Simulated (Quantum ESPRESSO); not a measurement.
## Relaxation of cell and atoms of I

System: I (1 atom in the cell).
Method: Kohn-Sham DFT of a periodic cell, LDA, PseudoDojo 0.4.1 SR LDA standard, no spin polarisation (Quantum ESPRESSO 7.5).

The structure derives from a Materials Project entry.

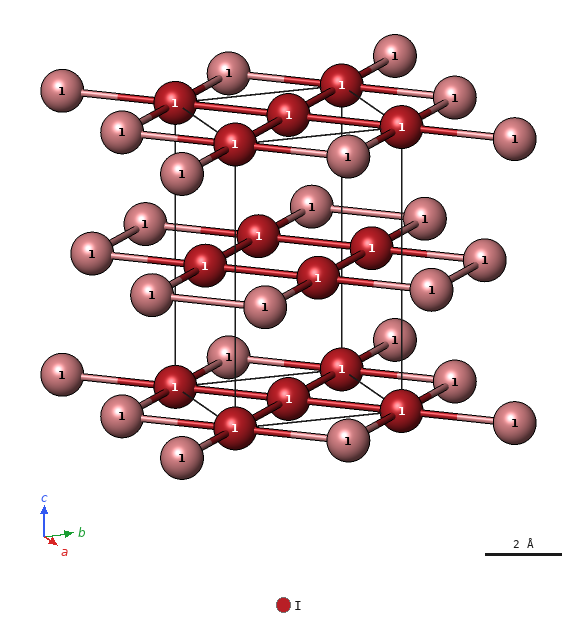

Figure 1. The structure (ball-and-stick view of the cell 4 times as large as that of the calculation, set on its symmetry axes, seen slightly off an axis; neighbours outside the cell are drawn fainter; atoms are numbered from 1 in the order of the input). Near neighbours in the crystal (not all of them lie inside the picture): I has 4 I at 3.23 Å.

The input:
```
&CONTROL
  calculation = 'vc-relax'
  prefix = 'pwscf'
  outdir = './tmp'
  pseudo_dir = './pseudo'
  tprnfor = .true.
  tstress = .true.
  disk_io = 'low'
  nstep = 40
  forc_conv_thr = 0.0004
  etot_conv_thr = 1d-05
/
&SYSTEM
  ibrav = 0
  nat = 1
  ntyp = 1
  ecutwfc = 70
  nbnd = 9
  occupations = 'smearing'
  smearing = 'fd'
  degauss = 0.00367493
/
&ELECTRONS
  conv_thr = 2d-10
  electron_maxstep = 120
  mixing_beta = 0.5
/
&IONS
  ion_dynamics = 'bfgs'
/
&CELL
  cell_dynamics = 'bfgs'
  press = 0
  press_conv_thr = 0.3
/
ATOMIC_SPECIES
I    126.9045 I.upf
CELL_PARAMETERS angstrom
   0.0000000000    2.3656004428    3.9098401324
   2.1922454667    0.0000000000    3.9098401324
   2.1922454667    2.3656004428    0.0000000000
ATOMIC_POSITIONS angstrom
I      0.0000000000    0.0000000000    0.0000000000
K_POINTS automatic
9 9 9 0 0 0
```

Hardware: 1 thread of Intel Xeon (Sapphire Rapids), 16 GiB of memory available, shared host.

Launched with:
```bash
OMP_NUM_THREADS=1 pw.x -in pw.in > pw.out
```

The program's output:
```
This program is part of the open-source Quantum ESPRESSO suite
     for quantum simulation of materials; please cite
         "P. Giannozzi et al., J. Phys.:Condens. Matter 21 395502 (2009);
         "P. Giannozzi et al., J. Phys.:Condens. Matter 29 465901 (2017);
         "P. Giannozzi et al., J. Chem. Phys. 152 154105 (2020);
          URL
     in publications or presentations arising from this work. More details at

     Message from routine setup:
     using ibrav=0 with symmetry is DISCOURAGED, use correct ibrav instead

     G-vector sticks info
     --------------------
     sticks:   dense  smooth     PW     G-vecs:    dense   smooth      PW
     Sum        1085    1085    323                21627    21627    3545

     Using Slab Decomposition

     bravais-lattice index     =            0
     lattice parameter (alat)  =       8.6356  a.u.
     unit-cell volume          =     273.6631 (a.u.)^3
     number of atoms/cell      =            1
     number of atomic types    =            1
     number of electrons       =         7.00
     number of Kohn-Sham states=            9
     kinetic-energy cutoff     =      70.0000  Ry
     charge density cutoff     =     280.0000  Ry
     scf convergence threshold =      2.0E-10
     mixing beta               =       0.5000
     number of iterations used =            8  plain     mixing
     energy convergence thresh.=      1.0E-05
     force convergence thresh. =      4.0E-04
     press convergence thresh. =      3.0E-01
     Exchange-correlation= SLA  PW   NOGX NOGC
                           (   1   4   0   0   0   0   0)
     nstep                     =           40

     celldm(1)=   8.635638  celldm(2)=   0.000000  celldm(3)=   0.000000
     celldm(4)=   0.000000  celldm(5)=   0.000000  celldm(6)=   0.000000

     crystal axes: (cart. coord. in units of alat)
               a(1) = (   0.000000   0.517661   0.855586 )
               a(2) = (   0.479726   0.000000   0.855586 )
               a(3) = (   0.479726   0.517661   0.000000 )

     reciprocal axes: (cart. coord. in units 2 pi/alat)
               b(1) = ( -1.042261  0.965882  0.584395 )
               b(2) = (  1.042261 -0.965882  0.584395 )
               b(3) = (  1.042261  0.965882 -0.584395 )

     PseudoPot. # 1 for I  read from file:
     I.upf
     Pseudo is Norm-conserving + core correction, Zval =  7.0
     Generated using ONCVPSP code by D. R. Hamann
     Using radial grid of 1182 points,  6 beta functions with:
                l(1) =   0
                l(2) =   0
                l(3) =   1
                l(4) =   1
                l(5) =   2
                l(6) =   2

     atomic species   valence    mass     pseudopotential
     I                 7.00   126.90450     I ( 1.00)

      8 Sym. Ops., with inversion, found

   Cartesian axes

     site n.     atom                  positions (alat units)
         1        I      tau(   1) = (   0.0000000   0.0000000   0.0000000  )

     number of k points=   125  Fermi-Dirac smearing, width (Ry)=  0.0037

     Number of k-points >= 100: set verbosity='high' to print them.

     Dense  grid:    21627 G-vectors     FFT dimensions: (  45,  45,  36)

     Initial potential from superposition of free atoms

     starting charge       6.9999, renormalised to       7.0000
     Starting wfcs are    4 randomized atomic wfcs +    5 random wfcs

     Self-consistent Calculation

     iteration #  1     ecut=    70.00 Ry     beta= 0.50
     Davidson diagonalization with overlap
     ethr =  1.00E-02,  avg # of iterations =  6.9

     Threshold (ethr) on eigenvalues was too large:
     Diagonalizing with lowered threshold

     Davidson diagonalization with overlap
     ethr =  9.51E-05,  avg # of iterations =  4.3

     total energy              =     -26.02152293 Ry
     estimated scf accuracy    <       0.00668462 Ry

     iteration #  2     ecut=    70.00 Ry     beta= 0.50
     Davidson diagonalization with overlap
     ethr =  9.55E-05,  avg # of iterations =  1.0

     total energy              =     -26.02162838 Ry
     estimated scf accuracy    <       0.00069060 Ry

     iteration #  3     ecut=    70.00 Ry     beta= 0.50
     Davidson diagonalization with overlap
     ethr =  9.87E-06,  avg # of iterations =  3.1

     total energy              =     -26.02172863 Ry
     estimated scf accuracy    <       0.00001041 Ry

     iteration #  4     ecut=    70.00 Ry     beta= 0.50
     Davidson diagonalization with overlap
     ethr =  1.49E-07,  avg # of iterations =  2.6

     total energy              =     -26.02172949 Ry
     estimated scf accuracy    <       0.00000090 Ry

     iteration #  5     ecut=    70.00 Ry     beta= 0.50
     Davidson diagonalization with overlap
     ethr =  1.29E-08,  avg # of iterations =  1.1

     total energy              =     -26.02172952 Ry
     estimated scf accuracy    <          6.5E-09 Ry

     iteration #  6     ecut=    70.00 Ry     beta= 0.50
     Davidson diagonalization with overlap
     ethr =  9.28E-11,  avg # of iterations =  2.4

     total energy              =     -26.02172953 Ry
     estimated scf accuracy    <          2.2E-10 Ry

     iteration #  7     ecut=    70.00 Ry     beta= 0.50
     Davidson diagonalization with overlap
     ethr =  3.14E-12,  avg # of iterations =  1.9

     End of self-consistent calculation

     Number of k-points >= 100: set verbosity='high' to print the bands.

     the Fermi energy is     3.6043 ev

!    total energy              =     -26.02172953 Ry
     estimated scf accuracy    <          1.3E-11 Ry
     smearing contrib. (-TS)   =      -0.00039002 Ry
     internal energy E=F+TS    =     -26.02133950 Ry

     The total energy is F=E-TS. E is the sum of the following terms:
     one-electron contribution =       0.70542924 Ry
     hartree contribution      =       2.36157097 Ry
     xc contribution           =      -7.88527684 Ry
     ewald contribution        =     -21.20306287 Ry

     convergence has been achieved in   7 iterations

     Forces acting on atoms (cartesian axes, Ry/au):

     atom    1 type  1   force =     0.00000000    0.00000000    0.00000000

     Total force =     0.000000     Total SCF correction =     0.000000

     Computing stress (Cartesian axis) and pressure

          total   stress  (Ry/bohr**3)                   (kbar)     P=      -22.73
  -0.00017906   0.00000000   0.00000000          -26.34        0.00        0.00
   0.00000000  -0.00020934  -0.00000000            0.00      -30.80       -0.00
   0.00000000  -0.00000000  -0.00007508            0.00       -0.00      -11.04

     BFGS Geometry Optimization
     Energy error            =      5.6E-04 Ry
     Gradient error          =      0.0E+00 Ry/Bohr
     Cell gradient error     =      3.1E+01 kbar

     number of scf cycles    =   1
     number of bfgs steps    =   0

     enthalpy           new  =     -26.0217295268 Ry

     new trust radius        =       0.0173154937 bohr
     new conv_thr            =       0.0000000002 Ry

     new unit-cell volume =    270.50355 a.u.^3 (    40.08449 Ang^3 )
     density =      5.25714 g/cm^3

CELL_PARAMETERS (angstrom)
   0.000000000   2.353219943   3.902501644
   2.182432145  -0.000000000   3.902501644
   2.182432145   2.353219943   0.000000000

ATOMIC_POSITIONS (angstrom)
I                0.0000000000        0.0000000000        0.0000000000

     NEW-OLD atomic charge density approx. for the potential
     New effective cutoffs (rho, wfc):  282.77   70.73

     Self-consistent Calculation

     iteration #  1     ecut=    70.00 Ry     beta= 0.50
     Davidson diagonalization with overlap
     ethr =  1.00E-06,  avg # of iterations =  3.4

     Threshold (ethr) on eigenvalues was too large:
     Diagonalizing with lowered threshold

     Davidson diagonalization with overlap
     ethr =  3.82E-08,  avg # of iterations =  1.8

     total energy              =     -26.02223990 Ry
     estimated scf accuracy    <       0.00000260 Ry

     iteration #  2     ecut=    70.00 Ry     beta= 0.50
     Davidson diagonalization with overlap
     ethr =  3.71E-08,  avg # of iterations =  1.1

     total energy              =     -26.02224005 Ry
     estimated scf accuracy    <       0.00000021 Ry

     iteration #  3     ecut=    70.00 Ry     beta= 0.50
     Davidson diagonalization with overlap
     ethr =  2.94E-09,  avg # of iterations =  2.0

     total energy              =     -26.02224009 Ry
     estimated scf accuracy    <          6.5E-09 Ry

[... 113 further cycles ...]
     iteration #  4     ecut=    70.00 Ry     beta= 0.50
     Davidson diagonalization with overlap
     ethr =  9.35E-12,  avg # of iterations =  2.0

     total energy              =     -26.02421448 Ry
     estimated scf accuracy    <          2.7E-11 Ry

     iteration #  5     ecut=    70.00 Ry     beta= 0.50
     Davidson diagonalization with overlap
     ethr =  3.87E-13,  avg # of iterations =  2.1

     End of self-consistent calculation

     Number of k-points >= 100: set verbosity='high' to print the bands.

     the Fermi energy is     5.2380 ev

!    total energy              =     -26.02421448 Ry
     estimated scf accuracy    <          8.3E-13 Ry
     smearing contrib. (-TS)   =      -0.00039615 Ry
     internal energy E=F+TS    =     -26.02381834 Ry

     The total energy is F=E-TS. E is the sum of the following terms:
     one-electron contribution =       2.55876779 Ry
     hartree contribution      =       1.81044486 Ry
     xc contribution           =      -7.92845613 Ry
     ewald contribution        =     -22.46457486 Ry

     convergence has been achieved in   5 iterations

     Forces acting on atoms (cartesian axes, Ry/au):

     atom    1 type  1   force =     0.00000000    0.00000000    0.00000000

     Total force =     0.000000     Total SCF correction =     0.000000

     Computing stress (Cartesian axis) and pressure

          total   stress  (Ry/bohr**3)                   (kbar)     P=       -0.02
  -0.00000012  -0.00000000   0.00000000           -0.02       -0.00        0.00
  -0.00000000  -0.00000038  -0.00000000           -0.00       -0.06       -0.00
   0.00000000   0.00000000   0.00000004            0.00        0.00        0.01

     Energy error            =      3.8E-07 Ry
     Gradient error          =      0.0E+00 Ry/Bohr
     Cell gradient error     =      5.7E-02 kbar

     bfgs converged in  22 scf cycles and  21 bfgs steps
     (criteria: energy <  1.0E-05 Ry, force <  4.0E-04 Ry/Bohr, cell <  3.0E-01 kbar)

     End of BFGS Geometry Optimization

     Final enthalpy           =     -26.0242144841 Ry

     File ./tmp/pwscf.bfgs deleted, as requested
Begin final coordinates
     new unit-cell volume =    237.30370 a.u.^3 (    35.16478 Ang^3 )
     density =      5.99264 g/cm^3

CELL_PARAMETERS (angstrom)
   0.000000000   2.252945004   3.541375921
   2.203714288  -0.000000000   3.541375921
   2.203714288   2.252945004   0.000000000

ATOMIC_POSITIONS (angstrom)
I                0.0000000000        0.0000000000        0.0000000000
End final coordinates

     Final scf calculation at the relaxed structure.
     The G-vectors are recalculated for the final unit cell
     Results may differ from those at the preceding step.

     G-vector sticks info
     --------------------
     sticks:   dense  smooth     PW     G-vecs:    dense   smooth      PW
     Sum         963     963    293                18719    18719    3127

     Using Slab Decomposition

     bravais-lattice index     =            0
     lattice parameter (alat)  =       8.6356  a.u.
     unit-cell volume          =     237.3037 (a.u.)^3
     number of atoms/cell      =            1
     number of atomic types    =            1
     number of electrons       =         7.00
     number of Kohn-Sham states=            9
     kinetic-energy cutoff     =      70.0000  Ry
     charge density cutoff     =     280.0000  Ry
     scf convergence threshold =      2.0E-12
     mixing beta               =       0.5000
     number of iterations used =            8  plain     mixing
     press convergence thresh. =      3.0E-01
     Exchange-correlation= SLA  PW   NOGX NOGC
                           (   1   4   0   0   0   0   0)

     celldm(1)=   8.635638  celldm(2)=   0.000000  celldm(3)=   0.000000
     celldm(4)=   0.000000  celldm(5)=   0.000000  celldm(6)=   0.000000

     crystal axes: (cart. coord. in units of alat)
               a(1) = (   0.000000   0.493009   0.774955 )
               a(2) = (   0.482236  -0.000000   0.774955 )
               a(3) = (   0.482236   0.493009   0.000000 )

     reciprocal axes: (cart. coord. in units 2 pi/alat)
               b(1) = ( -1.036837  1.014180  0.645199 )
               b(2) = (  1.036837 -1.014180  0.645199 )
               b(3) = (  1.036837  1.014180 -0.645199 )

     PseudoPot. # 1 for I  read from file:
     I.upf
     Pseudo is Norm-conserving + core correction, Zval =  7.0
     Generated using ONCVPSP code by D. R. Hamann
     Using radial grid of 1182 points,  6 beta functions with:
                l(1) =   0
                l(2) =   0
                l(3) =   1
                l(4) =   1
                l(5) =   2
                l(6) =   2

     atomic species   valence    mass     pseudopotential
     I                 7.00   126.90450     I ( 1.00)

      8 Sym. Ops., with inversion, found

   Cartesian axes

     site n.     atom                  positions (alat units)
         1        I      tau(   1) = (   0.0000000   0.0000000   0.0000000  )

     number of k points=   125  Fermi-Dirac smearing, width (Ry)=  0.0037

     Number of k-points >= 100: set verbosity='high' to print them.

     Dense  grid:    18719 G-vectors     FFT dimensions: (  45,  45,  32)

     Initial potential from superposition of free atoms

     starting charge       6.9999, renormalised to       7.0000
     Starting wfcs are    4 randomized atomic wfcs +    5 random wfcs

     Self-consistent Calculation

     iteration #  1     ecut=    70.00 Ry     beta= 0.50
     Davidson diagonalization with overlap
     c_bands:  2 eigenvalues not converged
     c_bands:  1 eigenvalues not converged
     c_bands:  1 eigenvalues not converged
     c_bands:  1 eigenvalues not converged
     c_bands:  1 eigenvalues not converged
     c_bands:  1 eigenvalues not converged
     c_bands:  1 eigenvalues not converged
     c_bands:  1 eigenvalues not converged
     c_bands:  1 eigenvalues not converged
     c_bands:  1 eigenvalues not converged
     c_bands:  1 eigenvalues not converged
     c_bands:  1 eigenvalues not converged
     c_bands:  1 eigenvalues not converged
     c_bands:  2 eigenvalues not converged
     c_bands:  1 eigenvalues not converged
     c_bands:  2 eigenvalues not converged
     c_bands:  1 eigenvalues not converged
     c_bands:  1 eigenvalues not converged
     c_bands:  1 eigenvalues not converged
     c_bands:  1 eigenvalues not converged
     c_bands:  1 eigenvalues not converged
     c_bands:  1 eigenvalues not converged
     c_bands:  2 eigenvalues not converged
     c_bands:  1 eigenvalues not converged
     c_bands:  1 eigenvalues not converged
     c_bands:  1 eigenvalues not converged
     c_bands:  1 eigenvalues not converged
     c_bands:  1 eigenvalues not converged
     c_bands:  1 eigenvalues not converged
     c_bands:  1 eigenvalues not converged
     c_bands:  1 eigenvalues not converged
     c_bands:  1 eigenvalues not converged
     c_bands:  1 eigenvalues not converged
     c_bands:  1 eigenvalues not converged
     c_bands:  1 eigenvalues not converged
     c_bands:  2 eigenvalues not converged
     c_bands:  1 eigenvalues not converged
     c_bands:  1 eigenvalues not converged
     c_bands:  1 eigenvalues not converged
     c_bands:  1 eigenvalues not converged
     c_bands:  1 eigenvalues not converged
     c_bands:  1 eigenvalues not converged
     c_bands:  2 eigenvalues not converged
     c_bands:  1 eigenvalues not converged
     c_bands:  2 eigenvalues not converged
     ethr =  1.00E-06,  avg # of iterations = 18.0

     total energy              =     -26.02405434 Ry
     estimated scf accuracy    <       0.00603452 Ry

     iteration #  2     ecut=    70.00 Ry     beta= 0.50
     Davidson diagonalization with overlap
     ethr =  8.62E-05,  avg # of iterations =  1.0

     total energy              =     -26.02410678 Ry
     estimated scf accuracy    <       0.00064953 Ry

     iteration #  3     ecut=    70.00 Ry     beta= 0.50
     Davidson diagonalization with overlap
     ethr =  9.28E-06,  avg # of iterations =  2.1

     total energy              =     -26.02419745 Ry
     estimated scf accuracy    <       0.00000991 Ry

     iteration #  4     ecut=    70.00 Ry     beta= 0.50
     Davidson diagonalization with overlap
     ethr =  1.42E-07,  avg # of iterations =  2.3

     total energy              =     -26.02419850 Ry
     estimated scf accuracy    <       0.00000068 Ry

     iteration #  5     ecut=    70.00 Ry     beta= 0.50
     Davidson diagonalization with overlap
     ethr =  9.71E-09,  avg # of iterations =  1.5

     total energy              =     -26.02419854 Ry
     estimated scf accuracy    <          4.5E-09 Ry

     iteration #  6     ecut=    70.00 Ry     beta= 0.50
     Davidson diagonalization with overlap
     ethr =  6.45E-11,  avg # of iterations =  2.8

     total energy              =     -26.02419855 Ry
     estimated scf accuracy    <          2.2E-10 Ry

     iteration #  7     ecut=    70.00 Ry     beta= 0.50
     Davidson diagonalization with overlap
     ethr =  3.07E-12,  avg # of iterations =  1.7

     total energy              =     -26.02419855 Ry
     estimated scf accuracy    <          1.3E-11 Ry

     iteration #  8     ecut=    70.00 Ry     beta= 0.50
     Davidson diagonalization with overlap
     ethr =  1.83E-13,  avg # of iterations =  1.9

     End of self-consistent calculation

     Number of k-points >= 100: set verbosity='high' to print the bands.

     the Fermi energy is     5.2381 ev

!    total energy              =     -26.02419855 Ry
     estimated scf accuracy    <          3.8E-13 Ry
     smearing contrib. (-TS)   =      -0.00039615 Ry
     internal energy E=F+TS    =     -26.02380240 Ry

     The total energy is F=E-TS. E is the sum of the following terms:
     one-electron contribution =       2.55878072 Ry
     hartree contribution      =       1.81045144 Ry
     xc contribution           =      -7.92845970 Ry
     ewald contribution        =     -22.46457486 Ry

     convergence has been achieved in   8 iterations

     Forces acting on atoms (cartesian axes, Ry/au):

     atom    1 type  1   force =     0.00000000    0.00000000    0.00000000

     Total force =     0.000000     Total SCF correction =     0.000000

     Computing stress (Cartesian axis) and pressure

          total   stress  (Ry/bohr**3)                   (kbar)     P=       -0.04
  -0.00000024  -0.00000000   0.00000000           -0.03       -0.00        0.00
  -0.00000000  -0.00000056   0.00000000           -0.00       -0.08        0.00
   0.00000000   0.00000000  -0.00000006            0.00        0.00       -0.01

=------------------------------------------------------------------------------=
   JOB DONE.
=------------------------------------------------------------------------------=
```

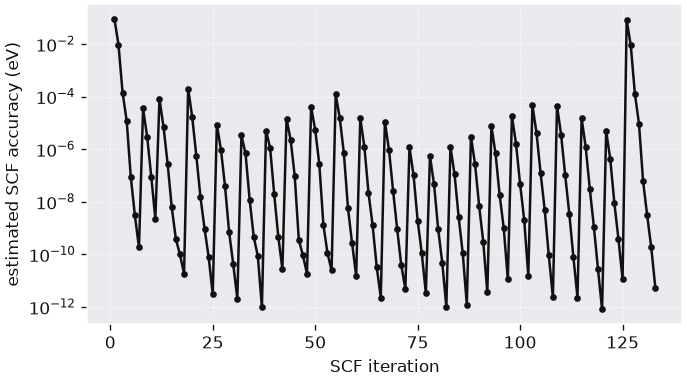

Figure 2. Convergence of the self-consistent field: estimated SCF accuracy against the iteration. The field takes 133 iterations in all.

Results in brief:

| quantity | value |
| --- | --- |
| outcome | converged |
| space group (tolerance 0.01 Å) | Fmmm (69) |
| electrons treated | 7 |
| free energy | −354.0773 eV |
| Fermi energy | 5.238 eV |
| gap on the k-point mesh | none (metallic) |
| pressure | 0.00 GPa |
| final volume | 35.16 Å³ |
| largest force (length of the vector) at the end | under 0.001 eV/Å |
| final cell | a = 4.197 Å, b = 4.171 Å, c = 3.152 Å, α = 68.32°, β = 67.44°, γ = 44.25° |
| wall time | 9.3 min |
| peak memory | 0.09 GiB |

Notes:

The cell holds an odd number of electrons but the run has no spin polarisation, so it comes out as a metal.
